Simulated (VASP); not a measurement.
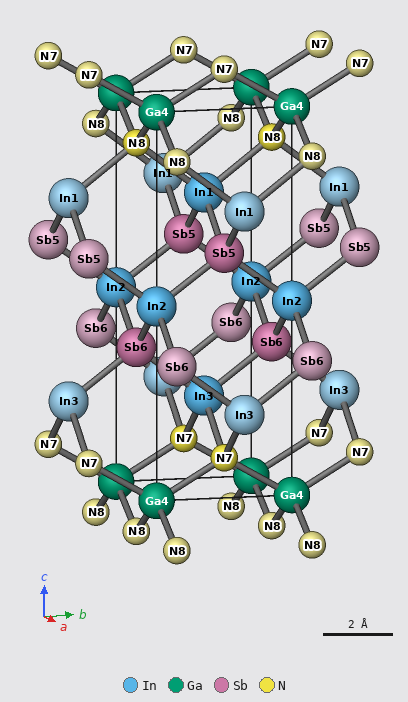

Fig. 1: The input geometry (ball-and-stick view of the cell of the calculation, seen slightly off an axis; neighbours outside the cell are drawn fainter; atoms are numbered from 1 in the order of the input).

## Geometry relaxation, with input and output: In₃GaSb₂N₂ (part 1 of 5)

In₃GaSb₂N₂ (8 atoms in the cell), computed with Kohn-Sham DFT of a periodic cell, PBE, VASP PAW PBE potentials, recommended, no spin polarisation (VASP 6.6.1).

The structure was made by swapping elements on the sites of another compound; it need not be a known phase.

INCAR:
```
PREC     = Normal         # precision mode
ENCUT    = 520            # plane-wave cutoff, eV
EDIFF    = 1E-4           # SCF threshold, eV
ISMEAR   = 0              # smearing method
SIGMA    = 0.15           # smearing width, eV
LREAL    = False          # projectors in reciprocal space
LASPH    = True           # aspherical terms in the spheres
NELM     = 60             # most SCF steps
ALGO     = Fast           # electronic algorithm
ISIF     = 3              # what is computed and relaxed
LWAVE    = False          # write WAVECAR
LCHARG   = False          # write CHGCAR
GGA      = PE             # functional
IBRION   = 2              # ionic algorithm
NSW      = 24             # ionic steps
EDIFFG   = -0.08          # ionic threshold
```

KPOINTS:
```
regular mesh
0
Gamma
  4 4 2
```

POSCAR:
```
In3GaSb2N2
1.0
    4.1464435800      0.0000000000      0.0000000000
    0.0000000000      4.1464435800      0.0000000000
    0.0000000000      0.0000000000     11.5196380500
In Ga Sb N
3 1 2 2
Direct
    0.5000000000      0.5000000000      0.7614640000
    0.0000000000      0.0000000000      0.5000000000
    0.5000000000      0.5000000000      0.2385360000
    0.0000000000      0.0000000000      0.0000000000
    0.0000000000      0.5000000000      0.6299769900
    0.5000000000      0.0000000000      0.3700230100
    0.0000000000      0.5000000000      0.1034230000
    0.5000000000      0.0000000000      0.8965770000
```

Run on 1 thread of Intel Xeon (Sapphire Rapids), 64 GiB of memory available, shared host.

Run as:
```bash
cat potpaw_PBE.64/In_d/POTCAR potpaw_PBE.64/Ga_d/POTCAR potpaw_PBE.64/Sb/POTCAR potpaw_PBE.64/N/POTCAR > POTCAR
mpirun -np 1 vasp_std > vasp.out
```

OSZICAR:
```
N       E                     dE             d eps       ncg     rms          rms(c)
DAV:   1     0.728662948260E+03    0.72866E+03   -0.32621E+04  1059   0.204E+03
DAV:   2     0.930688289151E+02   -0.63559E+03   -0.62403E+03  1064   0.524E+02
DAV:   3    -0.230295242679E+02   -0.11610E+03   -0.11300E+03  1291   0.212E+02
DAV:   4    -0.335349490946E+02   -0.10505E+02   -0.10348E+02  1320   0.586E+01
DAV:   5    -0.338781152576E+02   -0.34317E+00   -0.34186E+00  1381   0.120E+01    0.150E+01
RMM:   6    -0.306760154173E+02    0.32021E+01   -0.19522E+01  1178   0.150E+01    0.105E+01
RMM:   7    -0.292501112654E+02    0.14259E+01   -0.22125E+00  1229   0.899E+00    0.458E+00
RMM:   8    -0.291593046997E+02    0.90807E-01   -0.96924E-01  1204   0.474E+00    0.130E+00
RMM:   9    -0.291757208256E+02   -0.16416E-01   -0.31044E-01  1399   0.301E+00    0.712E-01
RMM:  10    -0.291869838338E+02   -0.11263E-01   -0.12702E-01  1467   0.141E+00    0.610E-01
RMM:  11    -0.291934172846E+02   -0.64335E-02   -0.55227E-02  1205   0.103E+00    0.269E-01
RMM:  12    -0.291954334839E+02   -0.20162E-02   -0.40403E-02  1269   0.784E-01    0.216E-01
RMM:  13    -0.291971521261E+02   -0.17186E-02   -0.18735E-02  1289   0.431E-01    0.422E-01
RMM:  14    -0.291982938690E+02   -0.11417E-02   -0.12535E-02  1058   0.308E-01    0.451E-01
RMM:  15    -0.291987941489E+02   -0.50028E-03   -0.61342E-03   912   0.208E-01    0.459E-01
RMM:  16    -0.291990270096E+02   -0.23286E-03   -0.39661E-03   851   0.176E-01    0.421E-01
RMM:  17    -0.291991209275E+02   -0.93918E-04   -0.19219E-03   798   0.139E-01    0.342E-01
RMM:  18    -0.291992372729E+02   -0.11635E-03   -0.14112E-03   761   0.941E-02    0.325E-01
RMM:  19    -0.291992945143E+02   -0.57241E-04   -0.70084E-04   726   0.806E-02
   1 F= -.29199295E+02 E0= -.29195114E+02  d E =-.291993E+02
       N       E                     dE             d eps       ncg     rms          rms(c)
DAV:   1    -0.336984348243E+02   -0.44992E+01   -0.12842E+03  1389   0.362E+02    0.157E+01
RMM:   2    -0.310122886952E+02    0.26861E+01   -0.41445E+01  1189   0.557E+01    0.620E+00
RMM:   3    -0.307079760037E+02    0.30431E+00   -0.10294E+01  1254   0.275E+01    0.279E+00
RMM:   4    -0.307555512588E+02   -0.47575E-01   -0.27668E+00  1400   0.115E+01    0.131E+00
RMM:   5    -0.307458483365E+02    0.97029E-02   -0.44689E-01  1485   0.570E+00    0.924E-01
RMM:   6    -0.307423580485E+02    0.34903E-02   -0.15659E-01  1430   0.261E+00    0.479E-01
RMM:   7    -0.307415197633E+02    0.83829E-03   -0.32263E-02  1433   0.133E+00    0.211E-01
RMM:   8    -0.307431215243E+02   -0.16018E-02   -0.18369E-02  1524   0.702E-01    0.220E-01
RMM:   9    -0.307435179588E+02   -0.39643E-03   -0.53485E-03  1273   0.399E-01    0.143E-01
RMM:  10    -0.307437368102E+02   -0.21885E-03   -0.31990E-03  1064   0.255E-01    0.837E-02
RMM:  11    -0.307437976228E+02   -0.60813E-04   -0.15161E-03   938   0.175E-01    0.546E-02
RMM:  12    -0.307438597583E+02   -0.62135E-04   -0.82115E-04   852   0.131E-01
   2 F= -.30743860E+02 E0= -.30726770E+02  d E =-.154457E+01
       N       E                     dE             d eps       ncg     rms          rms(c)
DAV:   1    -0.312459753613E+02   -0.50218E+00   -0.58189E+01  1576   0.569E+01    0.446E+00
RMM:   2    -0.308812842959E+02    0.36469E+00   -0.14062E+00  1208   0.113E+01    0.174E+00
RMM:   3    -0.308247021292E+02    0.56582E-01   -0.33078E-01  1223   0.515E+00    0.822E-01
RMM:   4    -0.308175572180E+02    0.71449E-02   -0.15310E-01  1436   0.250E+00    0.461E-01
RMM:   5    -0.308196366798E+02   -0.20795E-02   -0.27046E-02  1545   0.109E+00    0.619E-01
RMM:   6    -0.308198936372E+02   -0.25696E-03   -0.13205E-02  1387   0.608E-01    0.818E-01
RMM:   7    -0.308201646403E+02   -0.27100E-03   -0.44001E-03  1295   0.440E-01    0.122E+00
RMM:   8    -0.308471150448E+02   -0.26950E-01   -0.83783E-02  1510   0.157E+00    0.435E+00
RMM:   9    -0.308155204713E+02    0.31595E-01   -0.10636E-01  1538   0.230E+00    0.404E-01
RMM:  10    -0.308252464745E+02   -0.97260E-02   -0.77437E-02  1450   0.111E+00    0.188E+00
RMM:  11    -0.308176750827E+02    0.75714E-02   -0.14878E-02  1310   0.101E+00    0.211E-01
RMM:  12    -0.308172757594E+02    0.39932E-03   -0.32970E-03  1106   0.285E-01    0.149E-01
RMM:  13    -0.308188488370E+02   -0.15731E-02   -0.41367E-03  1286   0.529E-01    0.818E-01
RMM:  14    -0.308176040021E+02    0.12448E-02   -0.11253E-03  1132   0.314E-01    0.323E-01
RMM:  15    -0.308173458679E+02    0.25813E-03   -0.98205E-04   874   0.141E-01    0.133E-01
RMM:  16    -0.308173480913E+02   -0.22233E-05   -0.29830E-04   770   0.757E-02
   3 F= -.30817348E+02 E0= -.30798284E+02  d E =-.161805E+01
       N       E                     dE             d eps       ncg     rms          rms(c)
DAV:   1    -0.349638519572E+02   -0.41465E+01   -0.44820E+02  1445   0.127E+02    0.173E+01
RMM:   2    -0.319797135113E+02    0.29841E+01   -0.20404E+01  1184   0.354E+01    0.613E+00
RMM:   3    -0.318069326124E+02    0.17278E+00   -0.58237E+00  1230   0.157E+01    0.248E+00
RMM:   4    -0.319059242958E+02   -0.98992E-01   -0.18662E+00  1455   0.861E+00    0.396E+00
RMM:   5    -0.319333664970E+02   -0.27442E-01   -0.25782E-01  1563   0.318E+00    0.500E+00
RMM:   6    -0.319203390793E+02    0.13027E-01   -0.94543E-02  1350   0.212E+00    0.457E+00
RMM:   7    -0.319131715657E+02    0.71675E-02   -0.60288E-02  1378   0.154E+00    0.334E+00
RMM:   8    -0.319115440442E+02    0.16275E-02   -0.18860E-02  1476   0.990E-01    0.322E+00
RMM:   9    -0.319124079205E+02   -0.86388E-03   -0.72367E-03  1477   0.469E-01    0.345E+00
RMM:  10    -0.319082986866E+02    0.41092E-02   -0.37864E-03  1274   0.423E-01    0.285E+00
RMM:  11    -0.319058693535E+02    0.24293E-02   -0.50860E-03  1290   0.386E-01    0.220E+00
RMM:  12    -0.319058269018E+02    0.42452E-04   -0.10503E-03  1025   0.198E-01    0.211E+00
RMM:  13    -0.319058034208E+02    0.23481E-04   -0.55656E-04   813   0.129E-01
   4 F= -.31905803E+02 E0= -.31883735E+02  d E =-.108846E+01
       N       E                     dE             d eps       ncg     rms          rms(c)
DAV:   1    -0.325387545084E+02   -0.63293E+00   -0.71424E+01  1512   0.553E+01    0.667E+00
RMM:   2    -0.321819520194E+02    0.35680E+00   -0.43214E+00  1206   0.151E+01    0.230E+00
RMM:   3    -0.321813578157E+02    0.59420E-03   -0.13212E+00  1352   0.704E+00    0.165E+00
RMM:   4    -0.321956880816E+02   -0.14330E-01   -0.23933E-01  1505   0.296E+00    0.194E+00
RMM:   5    -0.322019206122E+02   -0.62325E-02   -0.41438E-02  1537   0.125E+00    0.276E+00
RMM:   6    -0.321920494380E+02    0.98712E-02   -0.49820E-02  1277   0.195E+00    0.465E-01
RMM:   7    -0.321911004796E+02    0.94896E-03   -0.88427E-03  1364   0.819E-01    0.361E-01
RMM:   8    -0.321915016611E+02   -0.40118E-03   -0.39002E-03  1376   0.380E-01    0.483E-01
RMM:   9    -0.321911801995E+02    0.32146E-03   -0.18428E-03  1193   0.297E-01    0.406E-01
RMM:  10    -0.321910708615E+02    0.10934E-03   -0.14181E-03  1089   0.329E-01    0.366E-01
RMM:  11    -0.321910524324E+02    0.18429E-04   -0.27922E-04   682   0.151E-01
   5 F= -.32191052E+02 E0= -.32167711E+02  d E =-.137370E+01
       N       E                     dE             d eps       ncg     rms          rms(c)
DAV:   1    -0.342945795464E+02   -0.21035E+01   -0.29038E+02  1525   0.109E+02    0.154E+01
RMM:   2    -0.323864639799E+02    0.19081E+01   -0.15381E+01  1187   0.321E+01    0.559E+00
RMM:   3    -0.322498436259E+02    0.13662E+00   -0.50257E+00  1281   0.148E+01    0.242E+00
RMM:   4    -0.323734961724E+02   -0.12365E+00   -0.17194E+00  1490   0.824E+00    0.379E+00
RMM:   5    -0.323976297071E+02   -0.24134E-01   -0.21849E-01  1536   0.285E+00    0.484E+00
RMM:   6    -0.323841213495E+02    0.13508E-01   -0.56827E-02  1421   0.161E+00    0.399E+00
RMM:   7    -0.323768843531E+02    0.72370E-02   -0.44995E-02  1320   0.131E+00    0.238E+00
RMM:   8    -0.323763661836E+02    0.51817E-03   -0.11483E-02  1557   0.787E-01    0.230E+00
RMM:   9    -0.323769020622E+02   -0.53588E-03   -0.44327E-03  1424   0.366E-01    0.249E+00
RMM:  10    -0.323746490344E+02    0.22530E-02   -0.27675E-03  1216   0.326E-01    0.181E+00
RMM:  11    -0.323738526545E+02    0.79638E-03   -0.21491E-03  1186   0.272E-01    0.144E+00
RMM:  12    -0.323739928657E+02   -0.14021E-03   -0.58710E-04   876   0.153E-01    0.153E+00
RMM:  13    -0.323735241281E+02    0.46874E-03   -0.13648E-03  1115   0.226E-01    0.107E+00
RMM:  14    -0.323734466623E+02    0.77466E-04   -0.69691E-04   846   0.148E-01
   6 F= -.32373447E+02 E0= -.32351258E+02  d E =-.155610E+01
       N       E                     dE             d eps       ncg     rms          rms(c)
DAV:   1    -0.325954607730E+02   -0.22194E+00   -0.26726E+01  1736   0.427E+01    0.395E+00
RMM:   2    -0.324062228562E+02    0.18924E+00   -0.84175E-01  1207   0.874E+00    0.167E+00
RMM:   3    -0.323806752598E+02    0.25548E-01   -0.24216E-01  1258   0.424E+00    0.488E-01
RMM:   4    -0.323812225248E+02   -0.54726E-03   -0.88604E-02  1398   0.191E+00    0.439E-01
RMM:   5    -0.323824782788E+02   -0.12558E-02   -0.17053E-02  1554   0.923E-01    0.547E-01
RMM:   6    -0.323828083894E+02   -0.33011E-03   -0.42113E-03  1463   0.378E-01    0.706E-01
RMM:   7    -0.323816564586E+02    0.11519E-02   -0.16489E-03  1209   0.286E-01    0.464E-01
RMM:   8    -0.323814153128E+02    0.24115E-03   -0.20876E-03  1164   0.242E-01    0.198E-01
RMM:   9    -0.323814904846E+02   -0.75172E-04   -0.52481E-04   863   0.146E-01
   7 F= -.32381490E+02 E0= -.32357512E+02  d E =-.156414E+01
       N       E                     dE             d eps       ncg     rms          rms(c)
DAV:   1    -0.324255701488E+02   -0.44155E-01   -0.47011E+00  1736   0.161E+01    0.167E+00
RMM:   2    -0.323876570275E+02    0.37913E-01   -0.15717E-01  1205   0.361E+00    0.656E-01
RMM:   3    -0.323832917445E+02    0.43653E-02   -0.48964E-02  1250   0.170E+00    0.212E-01
RMM:   4    -0.323838090738E+02   -0.51733E-03   -0.16291E-02  1402   0.825E-01    0.271E-01
RMM:   5    -0.323841917174E+02   -0.38264E-03   -0.36477E-03  1397   0.393E-01    0.357E-01
RMM:   6    -0.323841029468E+02    0.88771E-04   -0.92148E-04  1032   0.212E-01
   8 F= -.32384103E+02 E0= -.32360660E+02  d E =-.156675E+01
       N       E                     dE             d eps       ncg     rms          rms(c)
DAV:   1    -0.322059932116E+02    0.17820E+00   -0.43990E+02  1295   0.123E+02    0.609E+00
RMM:   2    -0.328371070474E+02   -0.63111E+00   -0.92237E+00  1212   0.224E+01    0.249E+00
RMM:   3    -0.329253253870E+02   -0.88218E-01   -0.19435E+00  1359   0.104E+01    0.160E+00
RMM:   4    -0.329424394671E+02   -0.17114E-01   -0.43072E-01  1478   0.508E+00    0.113E+00
RMM:   5    -0.329427834068E+02   -0.34394E-03   -0.96831E-02  1530   0.208E+00    0.275E-01
RMM:   6    -0.329434827292E+02   -0.69932E-03   -0.21362E-02  1518   0.899E-01    0.206E-01
RMM:   7    -0.329441192764E+02   -0.63655E-03   -0.10061E-02  1390   0.486E-01    0.165E-01
RMM:   8    -0.329443883373E+02   -0.26906E-03   -0.32089E-03  1187   0.293E-01    0.610E-02
RMM:   9    -0.329445629765E+02   -0.17464E-03   -0.20331E-03   964   0.189E-01    0.479E-02
RMM:  10    -0.329446210310E+02   -0.58055E-04   -0.78802E-04   849   0.136E-01
   9 F= -.32944621E+02 E0= -.32927046E+02  d E =-.560518E+00
       N       E                     dE             d eps       ncg     rms          rms(c)
DAV:   1    -0.328338408325E+02    0.11072E+00   -0.13079E+02  1223   0.594E+01    0.380E+00
RMM:   2    -0.330095292276E+02   -0.17569E+00   -0.29074E+00  1187   0.128E+01    0.155E+00
RMM:   3    -0.330710401938E+02   -0.61511E-01   -0.98234E-01  1440   0.643E+00    0.101E+00
RMM:   4    -0.330804866374E+02   -0.94464E-02   -0.13992E-01  1576   0.256E+00    0.105E+00
RMM:   5    -0.330804236088E+02    0.63029E-04   -0.25648E-02  1517   0.104E+00    0.553E-01
RMM:   6    -0.330786378255E+02    0.17858E-02   -0.13870E-02  1406   0.647E-01    0.465E-01
RMM:   7    -0.330782233012E+02    0.41452E-03   -0.38487E-03  1270   0.354E-01    0.214E-01
RMM:   8    -0.330782212469E+02    0.20542E-05   -0.20022E-03  1023   0.207E-01    0.775E-02
RMM:   9    -0.330782964273E+02   -0.75180E-04   -0.70469E-04   874   0.144E-01
  10 F= -.33078296E+02 E0= -.33060854E+02  d E =-.694193E+00
       N       E                     dE             d eps       ncg     rms          rms(c)
DAV:   1    -0.315741151972E+02    0.15041E+01   -0.61132E+02  1225   0.153E+02    0.874E+00
RMM:   2    -0.328036635414E+02   -0.12295E+01   -0.16692E+01  1198   0.307E+01    0.298E+00
RMM:   3    -0.330604165565E+02   -0.25675E+00   -0.41305E+00  1376   0.146E+01    0.245E+00
RMM:   4    -0.331039998926E+02   -0.43583E-01   -0.74913E-01  1508   0.613E+00    0.200E+00
RMM:   5    -0.330941687091E+02    0.98312E-02   -0.15260E-01  1472   0.265E+00    0.486E-01
RMM:   6    -0.330943319387E+02   -0.16323E-03   -0.50322E-02  1485   0.128E+00    0.478E-01
RMM:   7    -0.330945227187E+02   -0.19078E-03   -0.16301E-02  1452   0.673E-01    0.244E-01
RMM:   8    -0.330950309659E+02   -0.50825E-03   -0.74442E-03  1228   0.363E-01    0.235E-01
RMM:   9    -0.330953291609E+02   -0.29819E-03   -0.31802E-03  1027   0.243E-01    0.242E-01
RMM:  10    -0.330956091032E+02   -0.27994E-03   -0.28027E-03  1015   0.187E-01    0.400E-01
RMM:  11    -0.330957480711E+02   -0.13897E-03   -0.30974E-03  1176   0.265E-01    0.325E-01
RMM:  12    -0.330956548873E+02    0.93184E-04   -0.68326E-04   894   0.146E-01
  11 F= -.33095655E+02 E0= -.33072507E+02  d E =-.711552E+00
       N       E                     dE             d eps       ncg     rms          rms(c)
DAV:   1    -0.336247088411E+02   -0.52896E+00   -0.40082E+02  1256   0.121E+02    0.110E+01
RMM:   2    -0.342687217955E+02   -0.64401E+00   -0.21482E+01  1213   0.292E+01    0.455E+00
RMM:   3    -0.341796615849E+02    0.89060E-01   -0.39142E+00  1312   0.135E+01    0.306E+00
RMM:   4    -0.341138671573E+02    0.65794E-01   -0.83775E-01  1361   0.621E+00    0.134E+00
RMM:   5    -0.341148042808E+02   -0.93712E-03   -0.19215E-01  1402   0.286E+00    0.466E-01
RMM:   6    -0.341180771458E+02   -0.32729E-02   -0.64289E-02  1497   0.140E+00    0.308E-01
RMM:   7    -0.341201509580E+02   -0.20738E-02   -0.25238E-02  1387   0.693E-01    0.224E-01
RMM:   8    -0.341210887804E+02   -0.93782E-03   -0.11448E-02  1147   0.425E-01    0.558E-02
RMM:   9    -0.341215795209E+02   -0.49074E-03   -0.60945E-03  1025   0.295E-01    0.575E-02
RMM:  10    -0.341218476487E+02   -0.26813E-03   -0.30831E-03   907   0.184E-01    0.678E-02
RMM:  11    -0.341219953608E+02   -0.14771E-03   -0.17018E-03   839   0.135E-01    0.114E-01
RMM:  12    -0.341220757299E+02   -0.80369E-04   -0.92923E-04   766   0.105E-01
  12 F= -.34122076E+02 E0= -.34099143E+02  d E =-.102642E+01
       N       E                     dE             d eps       ncg     rms          rms(c)
DAV:   1    -0.342908273672E+02   -0.16883E+00   -0.65121E+01  1242   0.446E+01    0.338E+00
RMM:   2    -0.342888265332E+02    0.20008E-02   -0.20029E+00  1218   0.966E+00    0.165E+00
RMM:   3    -0.342642897429E+02    0.24537E-01   -0.41417E-01  1260   0.440E+00    0.745E-01
RMM:   4    -0.342604451045E+02    0.38446E-02   -0.10853E-01  1416   0.219E+00    0.391E-01
RMM:   5    -0.342608850292E+02   -0.43992E-03   -0.21668E-02  1511   0.945E-01    0.217E-01
RMM:   6    -0.342612628811E+02   -0.37785E-03   -0.62357E-03  1260   0.423E-01    0.666E-02
RMM:   7    -0.342614807474E+02   -0.21787E-03   -0.30425E-03  1029   0.264E-01    0.568E-02
RMM:   8    -0.342615719964E+02   -0.91249E-04   -0.12362E-03   891   0.161E-01    0.515E-02
RMM:   9    -0.342616250242E+02   -0.53028E-04   -0.70795E-04   789   0.113E-01
  13 F= -.34261625E+02 E0= -.34241825E+02  d E =-.116597E+01
       N       E                     dE             d eps       ncg     rms          rms(c)
DAV:   1    -0.385987481305E+02   -0.43372E+01   -0.23550E+02  1162   0.128E+02    0.148E+01
RMM:   2    -0.352541540649E+02    0.33446E+01   -0.16807E+01  1189   0.362E+01    0.679E+00
RMM:   3    -0.344472500765E+02    0.80690E+00   -0.48886E+00  1245   0.146E+01    0.246E+00
RMM:   4    -0.344302582599E+02    0.16992E-01   -0.11066E+00  1327   0.828E+00    0.170E+00
RMM:   5    -0.344312643363E+02   -0.10061E-02   -0.26632E-01  1397   0.364E+00    0.115E+00
RMM:   6    -0.344365128605E+02   -0.52485E-02   -0.10459E-01  1290   0.254E+00    0.317E-01
RMM:   7    -0.344370337015E+02   -0.52084E-03   -0.45711E-02  1329   0.156E+00    0.329E-01
RMM:   8    -0.344391228412E+02   -0.20891E-02   -0.22434E-02  1435   0.873E-01    0.518E-01
RMM:   9    -0.344398359358E+02   -0.71309E-03   -0.83020E-03  1302   0.467E-01    0.662E-01
RMM:  10    -0.344401389818E+02   -0.30305E-03   -0.35022E-03  1053   0.257E-01    0.704E-01
RMM:  11    -0.344404765986E+02   -0.33762E-03   -0.24934E-03   958   0.207E-01    0.859E-01
RMM:  12    -0.344409898184E+02   -0.51322E-03   -0.18656E-03  1012   0.222E-01    0.120E+00
RMM:  13    -0.344425318234E+02   -0.15420E-02   -0.34634E-03  1119   0.241E-01    0.182E+00
RMM:  14    -0.344405939983E+02    0.19378E-02   -0.22452E-03  1199   0.297E-01    0.637E-01
RMM:  15    -0.344399590499E+02    0.63495E-03   -0.54056E-03  1269   0.299E-01    0.271E-01
RMM:  16    -0.344400794544E+02   -0.12040E-03   -0.63464E-04   909   0.211E-01    0.207E-01
RMM:  17    -0.344401475942E+02   -0.68140E-04   -0.18587E-04   707   0.782E-02
  14 F= -.34440148E+02 E0= -.34420581E+02  d E =-.178523E+00
       N       E                     dE             d eps       ncg     rms          rms(c)
DAV:   1    -0.349991536424E+02   -0.55907E+00   -0.28118E+01  1202   0.518E+01    0.469E+00
RMM:   2    -0.346228194540E+02    0.37633E+00   -0.19758E+00  1199   0.137E+01    0.229E+00
RMM:   3    -0.345046233497E+02    0.11820E+00   -0.51878E-01  1226   0.617E+00    0.619E-01
```

Run time: the PBE cell relaxation behind this (8 atoms in its input) took 12 min of wall time on one MPI rank of Intel Xeon Platinum 8488C (Sapphire Rapids). The machine was shared with other jobs.
